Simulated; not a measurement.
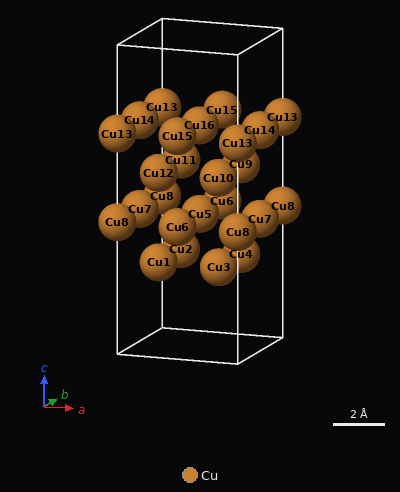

**Figure 1.** The input geometry (spheres-only view of the cell of the calculation, with the vacuum cut short, seen slightly off an axis; atoms are numbered from 1 in the order of the input). An atom can appear more than once, as a periodic image.

**Single-point calculation of Cu (part 1 of 2)**

System: Cu (slab, 16 atoms in the cell).
Method: DFT PBE+D3(BJ), scalar-relativistic, plane waves, PAW, no spin polarisation.

The structure derives from an entry of the Crystallography Open Database. It belongs to a series of runs on one base structure; here: the slab at its places in the relaxed adsorbed structure. Figures and captions count atoms from 1; the log counts them from 0 in places.

## Input file
```yaml
crystal:
  lattice:
    - [5.0393684365, 0.0, 0.0]
    - [0.0, 5.0393684365, 0.0]
    - [0.0, 0.0, 25.1504573916]
  atoms:
    - { symbol: Cu, position: [0.25, 0.25, 0.3180856664] }
    - { symbol: Cu, position: [0.25, 0.75, 0.3180856664] }
    - { symbol: Cu, position: [0.75, 0.25, 0.3180856664] }
    - { symbol: Cu, position: [0.75, 0.75, 0.3180856664] }
    - { symbol: Cu, position: [0.5, 0.5, 0.3889267557] }
    - { symbol: Cu, position: [0.5, 0.0, 0.3889267557] }
    - { symbol: Cu, position: [0.0, 0.5, 0.3889267557] }
    - { symbol: Cu, position: [0.0, 0.0, 0.3889267557] }
    - { symbol: Cu, position: [0.7485254421, 0.7515821224, 0.4614780528] }
    - { symbol: Cu, position: [0.7485720498, 0.2485809854, 0.4611497423] }
    - { symbol: Cu, position: [0.2513505281, 0.7515356258, 0.461167189] }
    - { symbol: Cu, position: [0.2514570229, 0.248445807, 0.4612635921] }
    - { symbol: Cu, position: [0.0004865224, 0.0004962579, 0.5305544178] }
    - { symbol: Cu, position: [0.0001214196, 0.4997106667, 0.5306953129] }
    - { symbol: Cu, position: [0.4999079197, 0.0004448184, 0.53423607] }
    - { symbol: Cu, position: [0.4993756912, 0.4995963872, 0.530445737] }
basis:
  ecutwfc: 420
kpoints:
  mp_grid: { grid: [4, 4, 1] }
hamiltonian:
  xc: pbe
  dispersion: d3bj
scf:
  occupations: { method: gaussian, width: 0.1 }
output:
  forces: true
  eigenvalues: true
  write_density: true
  volumetric_format: npy
efield:
  axis: 3
  dipole_correction: true
  ramp_width: 0.04
```

Machine: 4 threads of AMD EPYC (Zen 5), 32 GiB of memory available, shared host.

Launched with:
```bash
dft run input.yaml --threads 4 --pin off --max-ram 10240MiB --backend cpu --events-out ev --progress --plain --runs-dir out
```

## Log
```
Engine: dft, x86_64-unknown-linux-gnu
Pseudopotentials: kind: paw
Pseudopotential: Cu, paw, valence charge 19, recommended cutoff 420 eV (normal), Cu.paw
Functional definition: PBE
  parameter kappa = 0.804
  parameter beta = 0.06672455060314922
  exchange = pbe_x(kappa = kappa, mu = beta*pi^2/3)
  correlation = pbe_c(beta = beta)
Crystal: 16 atoms, lattice volume = 638.702 Å³
Basis set: ecut = 420 eV, 12489 PW (Γ), exchange–correlation on 72×72×360 points (8 copies of the dense FFT grid, shifted against one another)
Bands: 183, of which v1, the nominal top of the filled ones, is band 152 counted from 1 (151 counted from 0)
Symmetry: 1 space group operations
Space group: P1 (ITA 1), of the structure as read, at distance tolerance 8.6e-5 Å
k-points: 10 of 16 (time reversal used)
Non-local potential: Cu, projectors of the file, l = 0: 3, l = 1: 2, l = 2: 3, l = 3: 1
PAW form: soft (Blöchl's): semilocal exchange-correlation on the pseudo side does not see the compensation charge
PAW one-centre angular grid: Cu, 590 points (default); XC on 64 Gauss nodes
Initial density: superposition of atomic densities (neutral atoms: chi_scale 0, normalization atom), corrected by the library's trained network
Initial wavefunctions: pseudopotential atomic-orbital guess
Functional: x = pbe(κ = 0.804, μ = 0.2195149727645171), c = pbe(β = 0.06672455060314922)
SCF iter   1: F=—  HF=-106004.435614 eV  |F-HF|=—  |Δ(HF+E_count)|=         —  Δρ=2.13e-3  dr2=1.72e-1  ethr=1.77e-3  p=0.002 e·Å  D=4.60e-4 V/Å  ΔV_dip=-0.01 eV  dr2_dipole=2.75e-5  V_vac-E_F(+/−)=4.44/4.45 eV  ⟨swp⟩=7.1  Hψ=7675  notcnv=0  defer=120
efield: sawtooth ramp at fractional position 0.9062 (placed from the atoms, in the widest stretch of the axis that holds none; the zero of the levels goes with the place), width 0.0400; the density the first Hamiltonian is built on has a dipole p = 0.002 e·Å; the dipole correction subtracts the counter field D = 4.60e-4 V/Å, which shifts the + side's vacuum level by -0.01 eV against the − side's; the planar-averaged density in the ramp window peaks in size at 2.5e-5 e/Å³
preconditioner: auto → LDOS  [metal: Δε(μ)=0.050 eV  Ē_g=8.083 eV  σ=0.100 eV  W_gap=0.27  n_scr=138 (ndim 8)  ℏωp=19.5 eV  f_vac=0.663  D(μ)=8.92/eV (n_scr^D=40)  β→1.0]
SCF iter   2: F=—  HF=-106004.445278 eV  |F-HF|=—  |Δ(HF+E_count)|=   9.66e-3  Δρ=3.33e-3  dr2=4.84e-2  ethr=5.67e-5  p=0.001 e·Å  D=2.44e-4 V/Å  ΔV_dip=-0.01 eV  dr2_dipole=2.34e-6  V_vac-E_F(+/−)=4.50/4.51 eV  ⟨swp⟩=2.0  Hψ=2983  notcnv=0  defer=195
SCF iter   3: F=—  HF=-106004.438164 eV  |F-HF|=—  |Δ(HF+E_count)|=   7.11e-3  Δρ=7.69e-4  dr2=3.68e-3  ethr=1.59e-5  p=0.001 e·Å  D=3.28e-4 V/Å  ΔV_dip=-0.01 eV  dr2_dipole=2.12e-6  V_vac-E_F(+/−)=4.49/4.50 eV  ⟨swp⟩=2.0  Hψ=2447  notcnv=0  defer=195
SCF iter   4: F=—  HF=-106004.438675 eV  |F-HF|=—  |Δ(HF+E_count)|=   5.12e-4  Δρ=6.09e-4  dr2=4.25e-3  ethr=1.21e-6  p=0.001 e·Å  D=2.97e-4 V/Å  ΔV_dip=-0.01 eV  dr2_dipole=6.33e-6  V_vac-E_F(+/−)=4.49/4.50 eV  ⟨swp⟩=3.3  Hψ=3421  notcnv=0  defer=195
SCF iter   5: F=—  HF=-106004.438708 eV  |F-HF|=—  |Δ(HF+E_count)|=   3.26e-5  Δρ=4.06e-4  dr2=1.17e-3  ethr=1.21e-6  p=0.001 e·Å  D=3.34e-4 V/Å  ΔV_dip=-0.01 eV  dr2_dipole=6.65e-6  V_vac-E_F(+/−)=4.50/4.51 eV  ⟨swp⟩=2.0  Hψ=2338  notcnv=0  defer=195
SCF iter   6: F=—  HF=-106004.438637 eV  |F-HF|=—  |Δ(HF+E_count)|=   7.12e-5  Δρ=1.09e-4  dr2=7.54e-5  ethr=3.83e-7  p=0.001 e·Å  D=2.78e-4 V/Å  ΔV_dip=-0.01 eV  dr2_dipole=8.52e-9  V_vac-E_F(+/−)=4.51/4.52 eV  ⟨swp⟩=2.0  Hψ=2405  notcnv=0  defer=195
SCF iter   7: F=—  HF=-106004.438859 eV  |F-HF|=—  |Δ(HF+E_count)|=   2.22e-4  Δρ=1.09e-4  dr2=4.65e-5  ethr=2.48e-8  p=0.001 e·Å  D=2.87e-4 V/Å  ΔV_dip=-0.01 eV  dr2_dipole=7.97e-8  V_vac-E_F(+/−)=4.51/4.52 eV  ⟨swp⟩=2.3  Hψ=2603  notcnv=0  defer=195
SCF iter   8: F=—  HF=-106004.438861 eV  |F-HF|=—  |Δ(HF+E_count)|=   2.20e-6  Δρ=2.20e-5  dr2=2.51e-6  ethr=1.53e-8  p=0.001 e·Å  D=2.82e-4 V/Å  ΔV_dip=-0.01 eV  dr2_dipole=3.50e-8  V_vac-E_F(+/−)=4.51/4.52 eV  ⟨swp⟩=2.1  Hψ=2431  notcnv=0  defer=195
SCF iter   9: F=—  HF=-106004.438872 eV  |F-HF|=—  |Δ(HF+E_count)|=   1.11e-5  Δρ=9.50e-6  dr2=6.12e-7  ethr=8.25e-10  p=0.001 e·Å  D=2.79e-4 V/Å  ΔV_dip=-0.01 eV  dr2_dipole=7.84e-9  V_vac-E_F(+/−)=4.52/4.52 eV  ⟨swp⟩=2.5  Hψ=2479  notcnv=0  defer=195
SCF iter  10: F=—  HF=-106004.438873 eV  |F-HF|=—  |Δ(HF+E_count)|=   7.43e-7  Δρ=6.06e-6  dr2=2.31e-7  ethr=2.01e-10  p=0.001 e·Å  D=2.81e-4 V/Å  ΔV_dip=-0.01 eV  dr2_dipole=2.57e-9  V_vac-E_F(+/−)=4.52/4.52 eV  ⟨swp⟩=2.1  Hψ=2410  notcnv=0  defer=195
SCF iter  11: F=-106004.438873 eV  HF=-106004.438873 eV  |F-HF|=3.18e-7  |Δ(HF+E_count)|=   5.89e-8  Δρ=3.05e-6  dr2=6.28e-8  ethr=3.29e-11  p=0.001 e·Å  D=2.80e-4 V/Å  ΔV_dip=-0.01 eV  dr2_dipole=2.16e-9  V_vac-E_F(+/−)=4.52/4.52 eV  ⟨swp⟩=22.2  Hψ=11174  notcnv=0
the search or the solves at the SCF's close seem to have found levels that the self-consistency loop had missed (the run counts 1). By its estimate they hold under 1e-12 electrons; where the run keeps them, the occupations were computed again with them
SCF 1 converged in 11 iterations: F = -106004.438873 eV  dr2 = 6.28e-8
  greatest PAW one-centre occupation: 1.000 electrons in one spin orbital (limit 2), on the Cu atom at site 14 (counted from 0), in its partial waves of l = 0
```

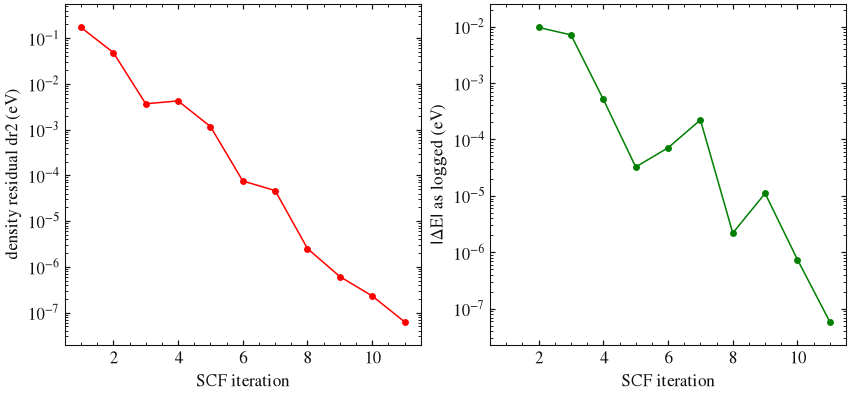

**Figure 2.** Convergence of the self-consistent field: density residual dr2 and size of the energy change against the SCF iteration. The residual falls almost steadily, with no more than small rises.

```
SCF converged after 11 iterations
Free energy (F): -106004.438873 eV
Harris-Foulkes:  -106004.438873 eV  (|F-HF|=3.18e-7)
Internal energy: -106004.390547 eV  (E = F + TS)
E sigma→0 (E₀):  -106004.414710 eV
Entropy (-TS):   -0.048326 eV (-3.020 meV/atom)
Fermi energy:    1.818435 eV
Dipole field:    D = 0.000315 V/Å  (p = 0.001110 e·Å, saw-weighted, corrected)
Work function:   Φ+ = 4.5155 eV   Φ− = 4.5234 eV
Levels:          The Fermi level and band energies are counted from a zero that moves with the ramp; work functions are not
--- Per-component energies (eV) ---
  E_band       = -10254.631673
  E_kinetic    = 4798.923357
  E_local      = -782728.203666  (includes V_loc(G=0)·N_el)
  E_nonlocal   = 6257.873245
  E_hartree    = 385259.532461
  E_xc         = -1425.143253
  E_vxc        = -1838.282778  (∫ρ·V_xc dr)
  E_paw        = -26624.809980  (= ΣΔE_a)
  E_vpaw       = -7264.163209  (= ΣTr[D̂ρ^β])
  E_aug_tail   = 0.004216  (compensation charges beyond the density's cutoff)
  E_efield     = 0.000000  (sawtooth field / dipole correction)
  E_vefield    = 0.002937  (∫n·V_field dr)
  E_ewald      = 308464.125394
  E_disp       = -6.692322  (pairwise vdW)
  E_smearing   = -0.048326  (= −TS)
  E_closure    = 0.000000  (closes the sum)
  Σ components = -106004.438873   (vs F -106004.438873, Δ=0.00e0)
--- Forces (eV/Å), atoms counted from 1 ---
  atom   1  Cu    -0.00073169     0.00078815     0.06131227
  atom   2  Cu    -0.00068700    -0.00075357     0.06309663
  atom   3  Cu     0.00070617     0.00068865     0.06308858
  atom   4  Cu     0.00066931    -0.00066265     0.06148351
  atom   5  Cu     0.00328855     0.00476077    -0.05561440
  atom   6  Cu     0.00372950    -0.00432606    -0.11328221
  atom   7  Cu    -0.00350818     0.00422913    -0.03204743
  atom   8  Cu    -0.00400363    -0.00382848    -0.05833815
  atom   9  Cu     0.02576324    -0.02737182    -0.03590683
  atom  10  Cu     0.02799975     0.02728940     0.00864694
  atom  11  Cu    -0.02592670    -0.02932020     0.00708938
  atom  12  Cu    -0.02815910     0.02961499    -0.01946681
  atom  13  Cu    -0.01227352    -0.01521072     0.12770064
  atom  14  Cu    -0.01236582     0.01393484     0.05667190
  atom  15  Cu     0.00932987    -0.01608647    -0.27289645
  atom  16  Cu     0.01616949     0.01625429     0.13848314
  max |Σ_I F_I| component: 2.07e-5 eV/Å
--- Band table (eV; the first three rows and the last of 10) ---
  k-point 0: bands = ["-110.8786", "-110.8709", "-110.8700", "-110.8681", "-110.8647", "-110.8643", "-110.8621", "-110.8481", "-110.4146", "-110.4127", "-110.3993", "-110.3900", "-110.3846", "-110.3843", "-110.3788", "-110.3485", "-68.2950", "-68.2920", "-68.2917", "-68.2910", "-68.2849", "-68.2844", "-68.2637", "-68.2576", "-68.2576", "-68.2280", "-68.2260", "-68.2259", "-68.2233", "-68.2231", "-68.2228", "-68.2214", "-68.2145", "-68.2132", "-68.2091", "-68.2050", "-68.2047", "-68.2019", "-68.1982", "-68.1980",
      "-67.8333", "-67.8326", "-67.8220", "-67.8210", "-67.8141", "-67.8141", "-67.8086", "-67.8086", "-67.7668", "-67.7663", "-67.7663", "-67.7642", "-67.7519", "-67.7484", "-67.7484", "-67.7436", "-67.7435", "-67.7419", "-67.7368", "-67.7364", "-67.7321", "-67.7307", "-67.7305", "-67.7019", "-7.2372", "-5.5427", "-3.5295", "-3.2883", "-3.2878", "-3.2728", "-3.2727", "-3.1205", "-2.9949", "-2.9813", "-2.6115", "-2.5757", "-2.5526", "-2.5485", "-2.5482", "-2.5430",
      "-2.5421", "-2.1826", "-2.1652", "-2.1007", "-1.8601", "-1.8599", "-1.5216", "-1.5200", "-1.5184", "-1.5099", "-1.4975", "-1.3084", "-1.2609", "-1.2604", "-1.2601", "-1.2556", "-1.1398", "-1.1390", "-1.1379", "-1.1206", "-1.0879", "-1.0873", "-1.0345", "-1.0090", "-1.0080", "-0.9988", "-0.8105", "-0.8104", "-0.6657", "-0.6543", "-0.6186", "-0.6156", "-0.6047", "-0.5799", "-0.5618", "-0.5615", "-0.3677", "-0.3206", "-0.1563", "-0.1540",
      "-0.0816", "-0.0697", "-0.0661", "-0.0645", "-0.0518", "0.0233", "0.0234", "0.0245", "0.0358", "0.0657", "0.0658", "0.0938", "0.0938", "0.1879", "0.1928", "0.2504", "0.2519", "0.2524", "0.2558", "0.3123", "0.3208", "0.3383", "0.3493", "0.3494", "0.3639", "0.7468", "0.7606", "1.2801", "1.4485", "1.4791", "1.4828", "1.5080", "1.7839", "1.7896", "1.7920", "1.7937", "2.8522", "4.3330", "4.3331", "5.2497",
      "5.2778", "5.2781", "5.3206", "6.1334", "6.1816", "6.6012", "6.6013", "6.8978", "7.5024", "7.8987", "7.9168", "7.9212", "7.9222", "8.7300", "9.4635", "9.5215", "9.5234", "9.5270", "9.5271", "10.3261", "10.3388", "10.3397", "10.3674"]
```

The PBE+D3(BJ) single point behind this (16 atoms in its input) took 17 s of wall time on 4 threads of AMD EPYC 9R45 (Zen 5). The machine was shared, and the program was a development build.
